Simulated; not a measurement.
## Geometry relaxation of CH$_{5}$AlCl$_{2}$O (part 1 of 2)

- system: CH$_{5}$AlCl$_{2}$O
- method: RKS PBE0-D4/def2-SVP

The input holds or restrains some coordinates. Figures and captions count atoms from 1; the log counts them from 0 in places.

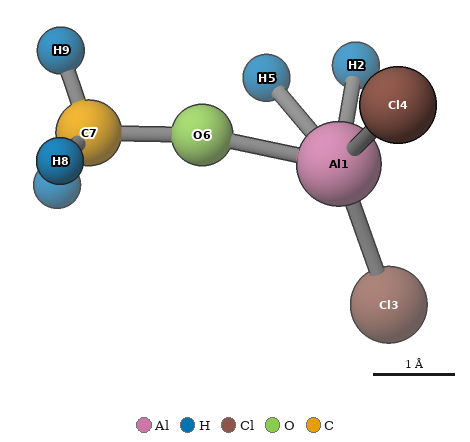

Figure 1. The input geometry (ball-and-stick view, seen at a tilt; atoms are numbered from 1 in the order of the input). Sticks mark near contacts.

Key numbers:

```csv
quantity,value
outcome,converged under the restraints of the input
total energy,−34784.3135 eV
mean-field energy,−34784.1106 eV
dispersion energy,−0.2029 eV
SCF solution under orbital rotations,stable
"largest force (length of the vector) at the end, held atoms and coordinates included",1.174 eV/Å
dipole moment,3.98 D
hardware,"8 threads of Arm Neoverse V1, 23 GiB of memory available, shared host"
wall time,24 s (CPU time 2 min)
peak memory,0.26 GiB
```

The input:
```yaml
crystal:
  periodic: [false, false, false]
  atoms:
    - {symbol: Al, position_ang: [-1.441900, 0.352300, -0.290400]}
    - {symbol: H, position_ang: [-1.707000, -1.041500, 0.688000]}
    - {symbol: Cl, position_ang: [-2.044900, -0.129900, -2.174700]}
    - {symbol: Cl, position_ang: [-2.153500, 1.959900, 0.736600]}
    - {symbol: H, position_ang: [-0.589600, -0.876700, 0.586400]}
    - {symbol: O, position_ang: [0.241300, -0.027200, 0.039400]}
    - {symbol: C, position_ang: [1.648800, -0.056400, 0.091500]}
    - {symbol: H, position_ang: [2.036500, 0.949000, -0.069200]}
    - {symbol: H, position_ang: [1.971800, -0.407100, 1.074100]}
    - {symbol: H, position_ang: [2.038600, -0.722500, -0.681600]}
basis:
  gaussian: {orbitals: def2-SVP}
hamiltonian: {xc: pbe0, dispersion: d4}
relax: {f_tol: 0.04, max_steps: 150, escape_saddle: false, constraints: [{distance: [0, 5]}, {distance: [1, 4]}, {distance: [0, 1]}, {distance: [4, 5]}]}
```

Command:
```bash
dft run in.yaml --threads 8 --pin off --events-out ev --progress --plain --max-ram 19148MiB
```

What the program printed:
```
Functional definition: PBE0
  name "PBE0"
  cite "Adamo & Barone, J. Chem. Phys. 110, 6158 (1999) doi:10.1063/1.478522"
  cite "Perdew, Burke & Ernzerhof, Phys. Rev. Lett. 77, 3865 (1996) doi:10.1103/PhysRevLett.77.3865"
  parent pbe
  parameter a = 0.25
  parameter kappa = 0.804
  parameter beta = 0.06672455060314922
  exchange = (1 - a)*pbe_x(kappa = kappa, mu = beta*pi^2/3) + a*exact_x
  correlation = pbe_c(beta = beta)
1087 factors; integrals over basis functions are off by at most 2.9e-4 eV
mean field evaluation 1: about -34780.3700 eV, gradient 4.2e1 eV
mean field evaluation 2: about -34775.6333 eV, gradient 6.5e1 eV
mean field evaluation 4: about -34783.8907 eV, gradient 2.2e0 eV
mean field evaluation 8: about -34783.9182 eV, gradient 7.4e-2 eV
mean field -34783.91821594 eV, -1278.2854170493 hartree, gradient 3.9e-5 eV, S^2 0.000000; 0 other end points of the search recorded, 0 dependent functions left out
the calculation of the forces begins
reference -34783.91824616 eV, -1278.2854181598 hartree; 33, 33 occupied and 74, 74 virtual orbitals, 1087 factors
relax step   1: F+E_penalty+E_count = -34784.11618614 eV  Δ(F+E_penalty+E_count) = +0.000e0 eV  max|allowed force component| = 1.232e0 eV/Å  Δτ_max = 0.0000 Å  (25 SCF iters, accepted)
  distance Al 0 - O 5 held at 1.756687 Å   reaction = -2.7508e-1 eV/Å
  distance H 1 - H 4 held at 1.134048 Å   reaction = +9.9541e-1 eV/Å
  distance Al 0 - H 1 held at 1.723433 Å   reaction = -6.0536e-2 eV/Å
  distance H 4 - O 5 held at 1.308149 Å   reaction = +5.5174e-1 eV/Å
these checks for a lower state are left out or cut short: starts, cluster_reference, orbital_swaps, neighbouring_geometries, increment
1087 factors; integrals over basis functions are off by at most 3.1e-4 eV
mean field evaluation 16: about -34783.9721 eV, gradient 6.0e0 eV
mean field -34784.05573127 eV, -1278.2904706446 hartree, gradient 1.8e-5 eV, S^2 0.000000; 0 other end points of the search recorded, 0 dependent functions left out
[... from here on the field's lines of each further geometry are left out, up to the last ...]
relax step   2: F+E_penalty+E_count = -34784.25004447 eV  Δ(F+E_penalty+E_count) = -1.339e-1 eV  max|allowed force component| = 2.039e-1 eV/Å  Δτ_max = 0.0988 Å  (27 SCF iters, accepted)
relax step   3: F+E_penalty+E_count = -34784.26213402 eV  Δ(F+E_penalty+E_count) = -1.209e-2 eV  max|allowed force component| = 1.285e-1 eV/Å  Δτ_max = 0.0328 Å  (28 SCF iters, accepted)
relax step   4: F+E_penalty+E_count = -34784.27370891 eV  Δ(F+E_penalty+E_count) = -1.157e-2 eV  max|allowed force component| = 3.656e-1 eV/Å  Δτ_max = 0.2000 Å  (27 SCF iters, accepted)
relax step   5: F+E_penalty+E_count = -34784.28379272 eV  Δ(F+E_penalty+E_count) = -1.008e-2 eV  max|allowed force component| = 2.110e-1 eV/Å  Δτ_max = 0.0849 Å  (27 SCF iters, accepted)
relax step   6: F+E_penalty+E_count = -34784.28819801 eV  Δ(F+E_penalty+E_count) = -4.405e-3 eV  max|allowed force component| = 1.361e-1 eV/Å  Δτ_max = 0.0591 Å  (27 SCF iters, accepted)
relax step   7: F+E_penalty+E_count = -34784.29000211 eV  Δ(F+E_penalty+E_count) = -1.804e-3 eV  max|allowed force component| = 1.069e-1 eV/Å  Δτ_max = 0.0314 Å  (27 SCF iters, accepted)
relax step   8: F+E_penalty+E_count = -34784.29640889 eV  Δ(F+E_penalty+E_count) = -6.407e-3 eV  max|allowed force component| = 2.661e-1 eV/Å  Δτ_max = 0.1952 Å  (28 SCF iters, accepted)
relax step   9: F+E_penalty+E_count = -34784.30157170 eV  Δ(F+E_penalty+E_count) = -5.163e-3 eV  max|allowed force component| = 8.261e-2 eV/Å  Δτ_max = 0.0391 Å  (27 SCF iters, accepted)
relax step  10: F+E_penalty+E_count = -34784.30652170 eV  Δ(F+E_penalty+E_count) = -4.950e-3 eV  max|allowed force component| = 6.925e-2 eV/Å  Δτ_max = 0.0825 Å  (27 SCF iters, accepted)
relax step  11: F+E_penalty+E_count = -34784.30788780 eV  Δ(F+E_penalty+E_count) = -1.366e-3 eV  max|allowed force component| = 1.728e-1 eV/Å  Δτ_max = 0.1074 Å  (27 SCF iters, accepted)
relax step  12: F+E_penalty+E_count = -34784.31089348 eV  Δ(F+E_penalty+E_count) = -3.006e-3 eV  max|allowed force component| = 1.101e-1 eV/Å  Δτ_max = 0.0392 Å  (29 SCF iters, accepted)
relax step  13: F+E_penalty+E_count = -34784.31301550 eV  Δ(F+E_penalty+E_count) = -2.122e-3 eV  max|allowed force component| = 5.747e-2 eV/Å  Δτ_max = 0.0426 Å  (27 SCF iters, accepted)
relax step  14: F+E_penalty+E_count = -34784.31318949 eV  Δ(F+E_penalty+E_count) = -1.740e-4 eV  max|allowed force component| = 7.982e-2 eV/Å  Δτ_max = 0.0131 Å  (23 SCF iters, accepted)
the calculation of the forces begins
reference -34784.11064060 eV, -1278.2924885250 hartree; 33, 33 occupied and 74, 74 virtual orbitals, 1088 factors
relax step  15: F+E_penalty+E_count = -34784.31349075 eV  Δ(F+E_penalty+E_count) = -3.013e-4 eV  max|allowed force component| = 9.836e-3 eV/Å  Δτ_max = 0.0122 Å  (23 SCF iters, accepted)
```

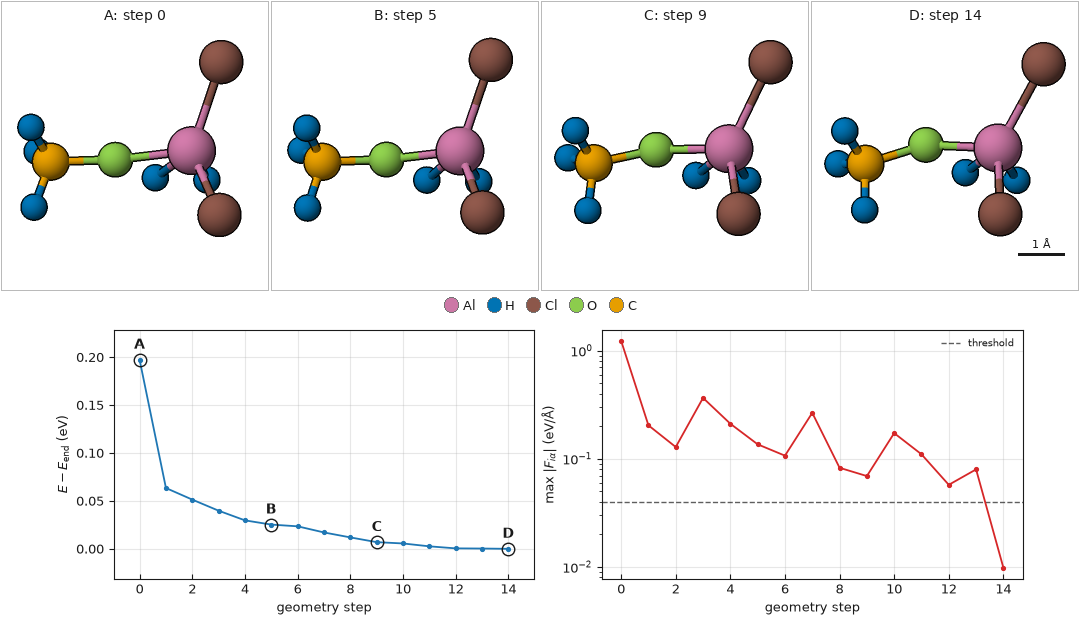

Figure 2. Frames of the restrained relaxation (ball-and-stick view, seen at a tilt) above the curves, on which the letters mark them (the first geometry is step 0 here and step 1 in the log).

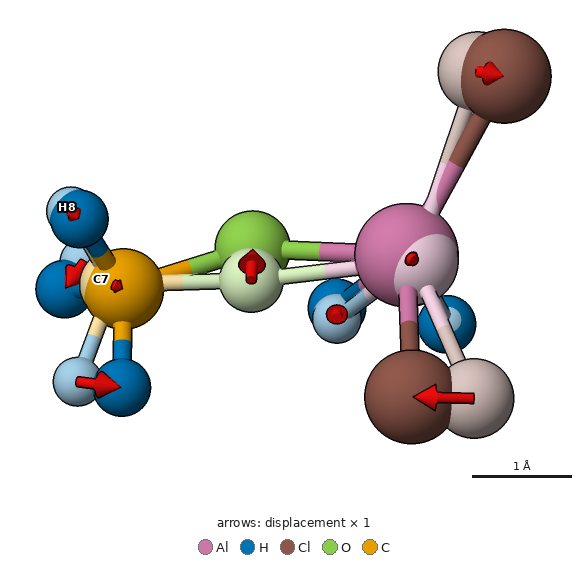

Figure 3. Start (faint) and end (solid) with the displacements as red arrows, at true length (ball-and-stick view, seen at a tilt). The two geometries are laid on each other by the best rigid fit. The largest move after the best rigid fit is that of Cl3, 0.64 Å. By element the largest moves are Cl 0.64 Å, H 0.50 Å, O 0.48 Å, Al 0.14 Å, C 0.12 Å. Distances before and after: Al1–Cl3 2.036 → 2.106 Å, Al1–H5 1.734 → 1.803 Å, Al1–Cl4 2.036 → 2.097 Å, C7–H10 1.092 → 1.102 Å. Among the angles that change: Al1–O6–C7 165.6° → 136.8°, Cl4–Al1–H5 118.5° → 124.3°, Cl3–Al1–Cl4 123.4° → 119.1°. Over 14 geometry steps the energy falls by 0.197 eV. Largest force component left free by the constraints: 1.2 eV/Å at the start, 0.0098 eV/Å at the end. (Atoms are counted from 1 in the order of the input.)

```
  distance Al 0 - O 5 held at 1.756687 Å   reaction = -1.0931e0 eV/Å
  distance H 1 - H 4 held at 1.134048 Å   reaction = +8.6482e-1 eV/Å
  distance Al 0 - H 1 held at 1.723433 Å   reaction = -2.9020e-1 eV/Å
  distance H 4 - O 5 held at 1.308149 Å   reaction = +8.2618e-1 eV/Å
1088 factors; integrals over basis functions are off by at most 3.4e-4 eV
mean field -34784.11061058 eV, -1278.2924874217 hartree, gradient 4.0e-6 eV, S^2 0.000000; 1 other end points of the search recorded, 0 dependent functions left out
the calculation of the forces begins
reference -34784.11064060 eV, -1278.2924885250 hartree; 33, 33 occupied and 74, 74 virtual orbitals, 1088 factors
Total energy: -34784.31352077 eV, -1278.2999442337 hartree
Atom 0 at    -1.362269     0.349223    -0.173465 Å, force    -0.929076     0.430440    -0.574902 eV/Å
Atom 1 at    -1.698733    -1.088911     0.714671 Å, force     0.794837    -0.114151     0.244876 eV/Å
Atom 2 at    -1.412023    -0.023911    -2.245519 Å, force    -0.001205    -0.000813    -0.005133 eV/Å
Atom 3 at    -2.431756     1.982296     0.593401 Å, force    -0.001308     0.000114    -0.000104 eV/Å
Atom 4 at    -0.583873    -0.923060     0.839752 Å, force    -0.336769     0.487163    -0.298413 eV/Å
Atom 5 at     0.227193     0.049542     0.511921 Å, force     0.478565    -0.802106     0.636823 eV/Å
Atom 6 at     1.549335    -0.070901     0.031087 Å, force    -0.003898     0.005155    -0.009836 eV/Å
Atom 7 at     1.948553     0.933990    -0.171809 Å, force    -0.003962     0.000018     0.001598 eV/Å
Atom 8 at     2.176784    -0.546326     0.797823 Å, force     0.001029    -0.006188     0.006000 eV/Å
Atom 9 at     1.586889    -0.662043    -0.897760 Å, force     0.001787     0.000369    -0.000911 eV/Å
Dipole moment:     0.702509    -0.375026     0.231548 e Å
```

Trajectory as extended XYZ (Å, eV, eV/Å), 15 frames, from step=1 to step=15:
```
10
Properties=species:S:1:pos:R:3:forces:R:3 step=1 energy=-34784.11619
Al   -1.4419    0.3523   -0.2904    0.1236  -0.0376   0.0408
H    -1.7070   -1.0415    0.6880    1.1929  -0.0475   0.0335
Cl   -2.0449   -0.1299   -2.1747   -0.4417  -0.1563  -1.2322
Cl   -2.1535    1.9599    0.7366   -0.5006   1.0886   0.5236
H    -0.5896   -0.8767    0.5864   -0.3578  -0.1497   0.1526
O     0.2413   -0.0272    0.0394    0.2043  -0.7898   0.5912
C     1.6488   -0.0564    0.0915   -0.6558   0.0045  -0.1051
H     2.0365    0.9490   -0.0692    0.1500   0.3311  -0.0520
H     1.9718   -0.4071    1.0741    0.1258  -0.0748   0.2385
H     2.0386   -0.7225   -0.6816    0.1592  -0.1687  -0.1908
10
Properties=species:S:1:pos:R:3:forces:R:3 step=2 energy=-34784.25004
Al   -1.4399    0.3298   -0.2735   -0.7251   0.5730  -0.4700
H    -1.6761   -1.0736    0.6986    0.9272  -0.0759   0.1030
Cl   -2.0786   -0.0714   -2.2468    0.0482   0.0687   0.1545
Cl   -2.1893    2.0394    0.7127    0.0571  -0.1192  -0.0998
H    -0.5526   -0.9320    0.6375   -0.4164   0.3668  -0.2873
O     0.2387   -0.0613    0.0658    0.2017  -0.9800   0.7338
C     1.6443   -0.0618    0.0934   -0.2039   0.1351  -0.1110
H     2.0133    0.9566   -0.0835    0.0432   0.0732  -0.0168
H     1.9969   -0.3963    1.0786    0.0267  -0.0017   0.0427
H     2.0434   -0.7295   -0.6825    0.0412  -0.0401  -0.0491
```
